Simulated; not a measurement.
**AsH (triplet): wB97M-V, B2PLYP over a scan of the distance As1–H2, cc-pVTZ**

How well do these functionals follow the top wave-function level for AsH (triplet) over a scan of the distance As1–H2?

The runs use an electronic-structure code, Gaussian basis; cc-pVTZ, all electrons in the functionals, frozen cores in the correlation of double hybrids and RPA.

To be run: wB97M-V, B2PLYP, at 1.223 Å; 1.352 Å; 1.531 Å; 1.682 Å; 1.888 Å; 2.122 Å; 2.501 Å; 2.854 Å; 3.439 Å; 4.148 Å; 5.166 Å.

2 further runs of the same task are left out: 1 for a known fault of the program, 1 that didn't finish. Runs told in other sessions of the task aren't counted.

## (1) The geometry

The geometry derives from a PBE0/def2-TZVP stationary point (not a proven minimum). One bond is set to the value named and the two fragments are kept rigid. No spin-orbit coupling is included. The filled d shell of As may be among the frozen orbitals whatever the setting's name suggests.

2 atoms, charge 0, spin multiplicity 3.

Atoms are counted from 1 here; the program's logs count them from 0.

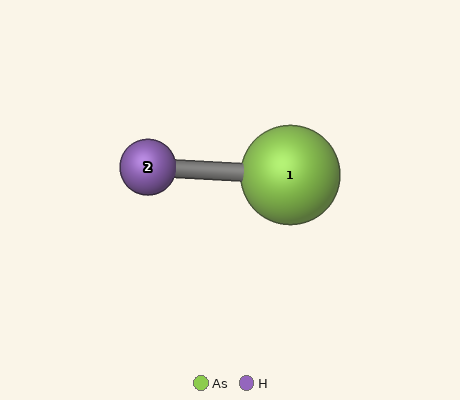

The geometry (arsenic green, hydrogen purple); atoms are numbered from 1 in the order of the file.

No dispersion term is added; wB97M-V holds VV10 nonlocal correlation.

The geometry shown and the zero of energy belong to the point 1.531 Å. The yardstick, FCI, and other wave-function levels (R restricted, U unrestricted, valence and pair active spaces) come from earlier runs.

## (2) wB97M-V, 1.223 Å

Contents of in.yaml:

```yaml
crystal:
  periodic: [false, false, false]
  atoms:
    - {symbol: As, position_ang: [0.000000, 0.000000, 0.000000]}
    - {symbol: H, position_ang: [0.000000, 0.000000, 1.223000]}
basis:
  gaussian: {orbitals: cc-pVTZ}
magnetization: {spin_polarized: true, initial_magnetization: 2}
hamiltonian: {xc: {name: wB97M-V}}
output: {forces: true, orbitals: {seedname: orbitals}}
```

Run with:

```sh
dft run in.yaml --threads 1 --pin off --events-out ev --progress --plain --max-ram 4096MiB --backend cpu
```

The log of the run, shortened:

```text
Functional definition: wB97M-V
  name "wB97M-V"
  cite "Mardirossian & Head-Gordon, J. Chem. Phys. 144, 214110 (2016) doi:10.1063/1.4952647"
  cite "Becke, J. Chem. Phys. 107, 8554 (1997) doi:10.1063/1.475007"
  cite "Vydrov & Van Voorhis, J. Chem. Phys. 133, 244103 (2010) doi:10.1063/1.3521275"
  # Of w^i u^j: cxij and so on, Table III.
[...]
  gx(w, u) = 1 - cx + cx01*u + cx10*w
  gss(w, u) = css00 + css04*u^4 + css10*w + css20*w^2 + css43*w^4*u^3
  gos(w, u) = cos00 + cos10*w + (cos20 + cos21*u)*w^2 + (cos60 + cos61*u)*w^6
[...]
      + integral(e_c_pw_mod_opposite_spin*gos(b97_w_opposite, b97_u_opposite)) + vv10(b, c)
358 factors; integrals over basis functions are off by at most 1.3e-3 eV
84 factors; integrals over basis functions are off by at most 9.3e-5 eV
[...]
mean field -60852.40679124 eV, -2236.2847023352 hartree, gradient 5.8e-5 eV, S^2 2.004139; 0 other end points of the search recorded, 0 dependent functions left out
[...]
reference -60852.40681836 eV, -2236.2847033319 hartree; 18, 16 occupied and 39, 41 virtual orbitals, 358 factors
Total energy: -60852.40681836 eV, -2236.2847033319 hartree
Atom 0 at     0.000000     0.000000     0.000000 Å, force    -0.000000    -0.000000   -11.176128 eV/Å
Atom 1 at     0.000000     0.000000     1.223000 Å, force     0.000000     0.000000    11.176128 eV/Å
Dipole moment:    -0.000000    -0.000000     0.147195 e Å
```

Run time: 3.1 s. Hardware: 1 thread of AMD EPYC 7R13, shared host.

From the report: ⟨S²⟩ of the determinant 2.004 (pure triplet: 2.00).

## (3) wB97M-V, 1.352 Å

Contents of in.yaml:

```yaml
crystal:
  periodic: [false, false, false]
  atoms:
    - {symbol: As, position_ang: [0.000000, 0.000000, 0.000000]}
    - {symbol: H, position_ang: [0.000000, 0.000000, 1.352000]}
basis:
  gaussian: {orbitals: cc-pVTZ}
magnetization: {spin_polarized: true, initial_magnetization: 2}
hamiltonian: {xc: {name: wB97M-V}}
output: {orbitals: {seedname: orbitals}}
```

The command is unchanged.

The log of the run, shortened:

```text
Functional definition: wB97M-V
  name "wB97M-V"
  cite "Mardirossian & Head-Gordon, J. Chem. Phys. 144, 214110 (2016) doi:10.1063/1.4952647"
  cite "Becke, J. Chem. Phys. 107, 8554 (1997) doi:10.1063/1.475007"
  cite "Vydrov & Van Voorhis, J. Chem. Phys. 133, 244103 (2010) doi:10.1063/1.3521275"
  # Of w^i u^j: cxij and so on, Table III.
[...]
  gx(w, u) = 1 - cx + cx01*u + cx10*w
  gss(w, u) = css00 + css04*u^4 + css10*w + css20*w^2 + css43*w^4*u^3
  gos(w, u) = cos00 + cos10*w + (cos20 + cos21*u)*w^2 + (cos60 + cos61*u)*w^6
[...]
      + integral(e_c_pw_mod_opposite_spin*gos(b97_w_opposite, b97_u_opposite)) + vv10(b, c)
360 factors; integrals over basis functions are off by at most 1.7e-3 eV
84 factors; integrals over basis functions are off by at most 9.3e-5 eV
[...]
mean field -60853.38402992 eV, -2236.3206151944 hartree, gradient 2.1e-5 eV, S^2 2.004142; 0 other end points of the search recorded, 0 dependent functions left out
reference -60853.38405716 eV, -2236.3206161953 hartree; 18, 16 occupied and 39, 41 virtual orbitals, 360 factors
Total energy: -60853.38405716 eV, -2236.3206161953 hartree
```

Run time: 2.7 s. Hardware: 1 thread of AMD EPYC 7R13, shared host.

From the report: ⟨S²⟩ of the determinant 2.004 (pure triplet: 2.00).

## (4) wB97M-V, 1.531 Å

Contents of in.yaml:

```yaml
crystal:
  periodic: [false, false, false]
  atoms:
    - {symbol: As, position_ang: [0.000000, 0.000000, 0.000000]}
    - {symbol: H, position_ang: [0.000000, 0.000000, 1.531400]}
basis:
  gaussian: {orbitals: cc-pVTZ}
magnetization: {spin_polarized: true, initial_magnetization: 2}
hamiltonian: {xc: {name: wB97M-V}}
output: {forces: true, orbitals: {seedname: orbitals}}
```

Launched as before.

The log of the run, shortened:

```text
Functional definition: wB97M-V
  name "wB97M-V"
  cite "Mardirossian & Head-Gordon, J. Chem. Phys. 144, 214110 (2016) doi:10.1063/1.4952647"
  cite "Becke, J. Chem. Phys. 107, 8554 (1997) doi:10.1063/1.475007"
  cite "Vydrov & Van Voorhis, J. Chem. Phys. 133, 244103 (2010) doi:10.1063/1.3521275"
  # Of w^i u^j: cxij and so on, Table III.
[...]
  gx(w, u) = 1 - cx + cx01*u + cx10*w
  gss(w, u) = css00 + css04*u^4 + css10*w + css20*w^2 + css43*w^4*u^3
  gos(w, u) = cos00 + cos10*w + (cos20 + cos21*u)*w^2 + (cos60 + cos61*u)*w^6
[...]
      + integral(e_c_pw_mod_opposite_spin*gos(b97_w_opposite, b97_u_opposite)) + vv10(b, c)
361 factors; integrals over basis functions are off by at most 7.3e-4 eV
85 factors; integrals over basis functions are off by at most 9.3e-5 eV
[...]
mean field -60853.72746305 eV, -2236.3332361291 hartree, gradient 4.7e-5 eV, S^2 2.004341; 0 other end points of the search recorded, 0 dependent functions left out
[...]
reference -60853.72749050 eV, -2236.3332371378 hartree; 18, 16 occupied and 39, 41 virtual orbitals, 361 factors
Total energy: -60853.72749050 eV, -2236.3332371378 hartree
Atom 0 at     0.000000     0.000000     0.000000 Å, force     0.000000     0.000000     0.137604 eV/Å
Atom 1 at     0.000000     0.000000     1.531400 Å, force    -0.000000    -0.000000    -0.137604 eV/Å
Dipole moment:    -0.000000     0.000000     0.039982 e Å
```

Run time: 3.1 s. Hardware: 1 thread of AMD EPYC 7R13, shared host.

From the report: ⟨S²⟩ of the determinant 2.004 (pure triplet: 2.00).

## (5) wB97M-V, 1.682 Å

Edit in.yaml of step 4 so:

```diff
@@ -4,3 +4,3 @@
     - {symbol: As, position_ang: [0.000000, 0.000000, 0.000000]}
-    - {symbol: H, position_ang: [0.000000, 0.000000, 1.531400]}
+    - {symbol: H, position_ang: [0.000000, 0.000000, 1.682000]}
 basis:
```

Launched as before.

The log of the run, shortened:

```text
Functional definition: wB97M-V
  name "wB97M-V"
  cite "Mardirossian & Head-Gordon, J. Chem. Phys. 144, 214110 (2016) doi:10.1063/1.4952647"
  cite "Becke, J. Chem. Phys. 107, 8554 (1997) doi:10.1063/1.475007"
  cite "Vydrov & Van Voorhis, J. Chem. Phys. 133, 244103 (2010) doi:10.1063/1.3521275"
  # Of w^i u^j: cxij and so on, Table III.
[...]
  gx(w, u) = 1 - cx + cx01*u + cx10*w
  gss(w, u) = css00 + css04*u^4 + css10*w + css20*w^2 + css43*w^4*u^3
  gos(w, u) = cos00 + cos10*w + (cos20 + cos21*u)*w^2 + (cos60 + cos61*u)*w^6
[...]
      + integral(e_c_pw_mod_opposite_spin*gos(b97_w_opposite, b97_u_opposite)) + vv10(b, c)
361 factors; integrals over basis functions are off by at most 1.0e-3 eV
85 factors; integrals over basis functions are off by at most 9.3e-5 eV
[...]
mean field -60853.55077424 eV, -2236.3267429353 hartree, gradient 4.2e-5 eV, S^2 2.005092; 0 other end points of the search recorded, 0 dependent functions left out
[...]
reference -60853.55080189 eV, -2236.3267439512 hartree; 18, 16 occupied and 39, 41 virtual orbitals, 361 factors
Total energy: -60853.55080189 eV, -2236.3267439512 hartree
Atom 0 at     0.000000     0.000000     0.000000 Å, force    -0.000000     0.000000     1.988635 eV/Å
Atom 1 at     0.000000     0.000000     1.682000 Å, force    -0.000000    -0.000000    -1.988635 eV/Å
Dipole moment:    -0.000000    -0.000000    -0.017549 e Å
```

Wall time 3.3 s (1 thread of AMD EPYC 7R13, shared host).

From the report: ⟨S²⟩ of the determinant 2.005 (pure triplet: 2.00).

From 1.531 Å: +4.1 kcal/mol.

## (6) wB97M-V, 1.888 Å

Contents of in.yaml:

```yaml
crystal:
  periodic: [false, false, false]
  atoms:
    - {symbol: As, position_ang: [0.000000, 0.000000, 0.000000]}
    - {symbol: H, position_ang: [0.000000, 0.000000, 1.888000]}
basis:
  gaussian: {orbitals: cc-pVTZ}
magnetization: {spin_polarized: true, initial_magnetization: 2}
hamiltonian: {xc: {name: wB97M-V}}
output: {orbitals: {seedname: orbitals}}
```

Same command.

The log of the run, shortened:

```text
Functional definition: wB97M-V
  name "wB97M-V"
  cite "Mardirossian & Head-Gordon, J. Chem. Phys. 144, 214110 (2016) doi:10.1063/1.4952647"
  cite "Becke, J. Chem. Phys. 107, 8554 (1997) doi:10.1063/1.475007"
  cite "Vydrov & Van Voorhis, J. Chem. Phys. 133, 244103 (2010) doi:10.1063/1.3521275"
  # Of w^i u^j: cxij and so on, Table III.
[...]
  gx(w, u) = 1 - cx + cx01*u + cx10*w
  gss(w, u) = css00 + css04*u^4 + css10*w + css20*w^2 + css43*w^4*u^3
  gos(w, u) = cos00 + cos10*w + (cos20 + cos21*u)*w^2 + (cos60 + cos61*u)*w^6
[...]
      + integral(e_c_pw_mod_opposite_spin*gos(b97_w_opposite, b97_u_opposite)) + vv10(b, c)
359 factors; integrals over basis functions are off by at most 1.2e-3 eV
85 factors; integrals over basis functions are off by at most 9.3e-5 eV
[...]
mean field -60853.01601473 eV, -2236.3070908858 hartree, gradient 1.8e-5 eV, S^2 2.009360; 0 other end points of the search recorded, 0 dependent functions left out
reference -60853.01604269 eV, -2236.3070919131 hartree; 18, 16 occupied and 39, 41 virtual orbitals, 359 factors
Total energy: -60853.01604269 eV, -2236.3070919131 hartree
```

It took 2.9 s on 1 thread of AMD EPYC 7R13, shared host.

From the report: ⟨S²⟩ of the determinant 2.009 (pure triplet: 2.00).

From 1.531 Å: +16.4 kcal/mol.

## (7) wB97M-V, 2.122 Å

Contents of in.yaml:

```yaml
crystal:
  periodic: [false, false, false]
  atoms:
    - {symbol: As, position_ang: [0.000000, 0.000000, 0.000000]}
    - {symbol: H, position_ang: [0.000000, 0.000000, 2.122000]}
basis:
  gaussian: {orbitals: cc-pVTZ}
magnetization: {spin_polarized: true, initial_magnetization: 2}
hamiltonian: {xc: {name: wB97M-V}}
output: {forces: true, orbitals: {seedname: orbitals}}
```

The command is unchanged.

The log of the run, shortened:

```text
Functional definition: wB97M-V
  name "wB97M-V"
  cite "Mardirossian & Head-Gordon, J. Chem. Phys. 144, 214110 (2016) doi:10.1063/1.4952647"
  cite "Becke, J. Chem. Phys. 107, 8554 (1997) doi:10.1063/1.475007"
  cite "Vydrov & Van Voorhis, J. Chem. Phys. 133, 244103 (2010) doi:10.1063/1.3521275"
  # Of w^i u^j: cxij and so on, Table III.
[...]
  gx(w, u) = 1 - cx + cx01*u + cx10*w
  gss(w, u) = css00 + css04*u^4 + css10*w + css20*w^2 + css43*w^4*u^3
  gos(w, u) = cos00 + cos10*w + (cos20 + cos21*u)*w^2 + (cos60 + cos61*u)*w^6
[...]
      + integral(e_c_pw_mod_opposite_spin*gos(b97_w_opposite, b97_u_opposite)) + vv10(b, c)
360 factors; integrals over basis functions are off by at most 9.5e-4 eV
85 factors; integrals over basis functions are off by at most 9.4e-5 eV
[...]
mean field -60852.28799223 eV, -2236.2803365521 hartree, gradient 1.6e-5 eV, S^2 2.041219; 2 other end points of the search recorded, 0 dependent functions left out
[...]
reference -60852.28802060 eV, -2236.2803375947 hartree; 18, 16 occupied and 39, 41 virtual orbitals, 360 factors
Total energy: -60852.28802060 eV, -2236.2803375947 hartree
Atom 0 at     0.000000     0.000000     0.000000 Å, force    -0.000000     0.000000     3.086634 eV/Å
Atom 1 at     0.000000     0.000000     2.122000 Å, force     0.000000    -0.000000    -3.086634 eV/Å
Dipole moment:    -0.000000     0.000000    -0.182761 e Å
```

Run time: 3.9 s. Hardware: 1 thread of AMD EPYC 7R13, shared host.

From the report: ⟨S²⟩ of the determinant 2.041 (pure triplet: 2.00).

From 1.531 Å: +33.2 kcal/mol.

## (8) wB97M-V, 2.501 Å

Contents of in.yaml:

```yaml
crystal:
  periodic: [false, false, false]
  atoms:
    - {symbol: As, position_ang: [0.000000, 0.000000, 0.000000]}
    - {symbol: H, position_ang: [0.000000, 0.000000, 2.501000]}
basis:
  gaussian: {orbitals: cc-pVTZ}
magnetization: {spin_polarized: true, initial_magnetization: 2}
hamiltonian: {xc: {name: wB97M-V}}
output: {orbitals: {seedname: orbitals}}
```

Launched as before.

The log of the run, shortened:

```text
Functional definition: wB97M-V
  name "wB97M-V"
  cite "Mardirossian & Head-Gordon, J. Chem. Phys. 144, 214110 (2016) doi:10.1063/1.4952647"
  cite "Becke, J. Chem. Phys. 107, 8554 (1997) doi:10.1063/1.475007"
  cite "Vydrov & Van Voorhis, J. Chem. Phys. 133, 244103 (2010) doi:10.1063/1.3521275"
  # Of w^i u^j: cxij and so on, Table III.
[...]
  gx(w, u) = 1 - cx + cx01*u + cx10*w
  gss(w, u) = css00 + css04*u^4 + css10*w + css20*w^2 + css43*w^4*u^3
  gos(w, u) = cos00 + cos10*w + (cos20 + cos21*u)*w^2 + (cos60 + cos61*u)*w^6
[...]
      + integral(e_c_pw_mod_opposite_spin*gos(b97_w_opposite, b97_u_opposite)) + vv10(b, c)
355 factors; integrals over basis functions are off by at most 2.0e-3 eV
85 factors; integrals over basis functions are off by at most 9.4e-5 eV
[...]
mean field -60851.36356238 eV, -2236.2463643818 hartree, gradient 5.9e-5 eV, S^2 2.471602; 0 other end points of the search recorded, 0 dependent functions left out
reference -60851.36359121 eV, -2236.2463654411 hartree; 18, 16 occupied and 39, 41 virtual orbitals, 355 factors
Total energy: -60851.36359121 eV, -2236.2463654411 hartree
```

Wall time 3.1 s (1 thread of AMD EPYC 7R13, shared host).

From the report: ⟨S²⟩ of the determinant 2.472 (pure triplet: 2.00).

From 1.531 Å: +54.5 kcal/mol.

## (9) wB97M-V, 2.854 Å

Edit in.yaml of step 8 so:

```diff
@@ -4,3 +4,3 @@
     - {symbol: As, position_ang: [0.000000, 0.000000, 0.000000]}
-    - {symbol: H, position_ang: [0.000000, 0.000000, 2.501000]}
+    - {symbol: H, position_ang: [0.000000, 0.000000, 2.854000]}
 basis:
```

The command is unchanged.

The log of the run, shortened:

```text
Functional definition: wB97M-V
  name "wB97M-V"
  cite "Mardirossian & Head-Gordon, J. Chem. Phys. 144, 214110 (2016) doi:10.1063/1.4952647"
  cite "Becke, J. Chem. Phys. 107, 8554 (1997) doi:10.1063/1.475007"
  cite "Vydrov & Van Voorhis, J. Chem. Phys. 133, 244103 (2010) doi:10.1063/1.3521275"
  # Of w^i u^j: cxij and so on, Table III.
[...]
  gx(w, u) = 1 - cx + cx01*u + cx10*w
  gss(w, u) = css00 + css04*u^4 + css10*w + css20*w^2 + css43*w^4*u^3
  gos(w, u) = cos00 + cos10*w + (cos20 + cos21*u)*w^2 + (cos60 + cos61*u)*w^6
[...]
      + integral(e_c_pw_mod_opposite_spin*gos(b97_w_opposite, b97_u_opposite)) + vv10(b, c)
353 factors; integrals over basis functions are off by at most 1.6e-3 eV
85 factors; integrals over basis functions are off by at most 9.4e-5 eV
[...]
mean field -60850.99584702 eV, -2236.2328510917 hartree, gradient 2.2e-5 eV, S^2 2.791691; 1 other end points of the search recorded, 0 dependent functions left out
reference -60850.99587650 eV, -2236.2328521750 hartree; 18, 16 occupied and 39, 41 virtual orbitals, 353 factors
Total energy: -60850.99587650 eV, -2236.2328521750 hartree
```

Wall time 3.6 s (1 thread of AMD EPYC 7R13, shared host).

From the report: ⟨S²⟩ of the determinant 2.792 (pure triplet: 2.00). The determinant of wB97M-V (⟨S²⟩ 2.79) is far from a pure spin state, so its energy mixes those of several spin states; that is harmless only where they are near-degenerate.

From 1.531 Å: +63.0 kcal/mol.

## (10) wB97M-V, 3.439 Å

Contents of in.yaml:

```yaml
crystal:
  periodic: [false, false, false]
  atoms:
    - {symbol: As, position_ang: [0.000000, 0.000000, 0.000000]}
    - {symbol: H, position_ang: [0.000000, 0.000000, 3.439000]}
basis:
  gaussian: {orbitals: cc-pVTZ}
magnetization: {spin_polarized: true, initial_magnetization: 2}
hamiltonian: {xc: {name: wB97M-V}}
output: {forces: true, orbitals: {seedname: orbitals}}
```

Same command.

The log of the run, shortened:

```text
Functional definition: wB97M-V
  name "wB97M-V"
  cite "Mardirossian & Head-Gordon, J. Chem. Phys. 144, 214110 (2016) doi:10.1063/1.4952647"
  cite "Becke, J. Chem. Phys. 107, 8554 (1997) doi:10.1063/1.475007"
  cite "Vydrov & Van Voorhis, J. Chem. Phys. 133, 244103 (2010) doi:10.1063/1.3521275"
  # Of w^i u^j: cxij and so on, Table III.
[...]
  gx(w, u) = 1 - cx + cx01*u + cx10*w
  gss(w, u) = css00 + css04*u^4 + css10*w + css20*w^2 + css43*w^4*u^3
  gos(w, u) = cos00 + cos10*w + (cos20 + cos21*u)*w^2 + (cos60 + cos61*u)*w^6
[...]
      + integral(e_c_pw_mod_opposite_spin*gos(b97_w_opposite, b97_u_opposite)) + vv10(b, c)
351 factors; integrals over basis functions are off by at most 1.4e-3 eV
85 factors; integrals over basis functions are off by at most 9.5e-5 eV
[...]
mean field -60850.81659061 eV, -2236.2262635401 hartree, gradient 2.4e-5 eV, S^2 2.960745; 4 other end points of the search recorded, 0 dependent functions left out
[...]
reference -60850.81662166 eV, -2236.2262646811 hartree; 18, 16 occupied and 39, 41 virtual orbitals, 351 factors
Total energy: -60850.81662166 eV, -2236.2262646811 hartree
Atom 0 at     0.000000     0.000000     0.000000 Å, force    -0.000000     0.000000     0.114765 eV/Å
Atom 1 at     0.000000     0.000000     3.439000 Å, force     0.000000    -0.000000    -0.114765 eV/Å
Dipole moment:     0.000000    -0.000000    -0.013658 e Å
```

Run time: 18 s. Hardware: 1 thread of AMD EPYC 7R13, shared host.

From the report: ⟨S²⟩ of the determinant 2.961 (pure triplet: 2.00). The determinant of wB97M-V (⟨S²⟩ 2.96) is far from a pure spin state, so its energy mixes those of several spin states; that is harmless only where they are near-degenerate.

From 1.531 Å: +67.1 kcal/mol.

## (11) wB97M-V, 4.148 Å

Edit in.yaml of step 10 so:

```diff
@@ -4,3 +4,3 @@
     - {symbol: As, position_ang: [0.000000, 0.000000, 0.000000]}
-    - {symbol: H, position_ang: [0.000000, 0.000000, 3.439000]}
+    - {symbol: H, position_ang: [0.000000, 0.000000, 4.148000]}
 basis:
```

Launched as before.

The log of the run, shortened:

```text
Functional definition: wB97M-V
  name "wB97M-V"
  cite "Mardirossian & Head-Gordon, J. Chem. Phys. 144, 214110 (2016) doi:10.1063/1.4952647"
  cite "Becke, J. Chem. Phys. 107, 8554 (1997) doi:10.1063/1.475007"
  cite "Vydrov & Van Voorhis, J. Chem. Phys. 133, 244103 (2010) doi:10.1063/1.3521275"
  # Of w^i u^j: cxij and so on, Table III.
[...]
  gx(w, u) = 1 - cx + cx01*u + cx10*w
  gss(w, u) = css00 + css04*u^4 + css10*w + css20*w^2 + css43*w^4*u^3
  gos(w, u) = cos00 + cos10*w + (cos20 + cos21*u)*w^2 + (cos60 + cos61*u)*w^6
[...]
      + integral(e_c_pw_mod_opposite_spin*gos(b97_w_opposite, b97_u_opposite)) + vv10(b, c)
351 factors; integrals over basis functions are off by at most 4.4e-4 eV
85 factors; integrals over basis functions are off by at most 9.6e-5 eV
[...]
mean field -60850.78547532 eV, -2236.2251200741 hartree, gradient 6.2e-5 eV, S^2 2.995637; 0 other end points of the search recorded, 0 dependent functions left out
[...]
reference -60850.78550864 eV, -2236.2251212987 hartree; 18, 16 occupied and 39, 41 virtual orbitals, 351 factors
Total energy: -60850.78550864 eV, -2236.2251212987 hartree
Atom 0 at     0.000000     0.000000     0.000000 Å, force     0.000000     0.000000     0.009651 eV/Å
Atom 1 at     0.000000     0.000000     4.148000 Å, force    -0.000000    -0.000000    -0.009651 eV/Å
Dipole moment:    -0.000000    -0.000000     0.002400 e Å
```

Wall time 3.3 s (1 thread of AMD EPYC 7R13, shared host).

From the report: ⟨S²⟩ of the determinant 2.996 (pure triplet: 2.00). The determinant of wB97M-V (⟨S²⟩ 3.00) is far from a pure spin state, so its energy mixes those of several spin states; that is harmless only where they are near-degenerate.

From 1.531 Å: +67.8 kcal/mol.

## (12) wB97M-V, 5.166 Å

Contents of in.yaml:

```yaml
crystal:
  periodic: [false, false, false]
  atoms:
    - {symbol: As, position_ang: [0.000000, 0.000000, 0.000000]}
    - {symbol: H, position_ang: [0.000000, 0.000000, 5.166000]}
basis:
  gaussian: {orbitals: cc-pVTZ}
magnetization: {spin_polarized: true, initial_magnetization: 2}
hamiltonian: {xc: {name: wB97M-V}}
output: {orbitals: {seedname: orbitals}}
```

Same command.

The log of the run, shortened:

```text
Functional definition: wB97M-V
  name "wB97M-V"
  cite "Mardirossian & Head-Gordon, J. Chem. Phys. 144, 214110 (2016) doi:10.1063/1.4952647"
  cite "Becke, J. Chem. Phys. 107, 8554 (1997) doi:10.1063/1.475007"
  cite "Vydrov & Van Voorhis, J. Chem. Phys. 133, 244103 (2010) doi:10.1063/1.3521275"
  # Of w^i u^j: cxij and so on, Table III.
[...]
  gx(w, u) = 1 - cx + cx01*u + cx10*w
  gss(w, u) = css00 + css04*u^4 + css10*w + css20*w^2 + css43*w^4*u^3
  gos(w, u) = cos00 + cos10*w + (cos20 + cos21*u)*w^2 + (cos60 + cos61*u)*w^6
[...]
      + integral(e_c_pw_mod_opposite_spin*gos(b97_w_opposite, b97_u_opposite)) + vv10(b, c)
349 factors; integrals over basis functions are off by at most 2.3e-4 eV
85 factors; integrals over basis functions are off by at most 9.7e-5 eV
[...]
mean field -60850.78153325 eV, -2236.2249752060 hartree, gradient 1.4e-5 eV, S^2 3.000271; 0 other end points of the search recorded, 0 dependent functions left out
reference -60850.78157032 eV, -2236.2249765682 hartree; 18, 16 occupied and 39, 41 virtual orbitals, 349 factors
Total energy: -60850.78157032 eV, -2236.2249765682 hartree
```

Run time: 3 s. Hardware: 1 thread of AMD EPYC 7R13, shared host.

From the report: ⟨S²⟩ of the determinant 3.000 (pure triplet: 2.00). The determinant of wB97M-V (⟨S²⟩ 3.00) is far from a pure spin state, so its energy mixes those of several spin states; that is harmless only where they are near-degenerate.

From 1.531 Å: +67.9 kcal/mol.

(Part 1 of 2 ends here.)
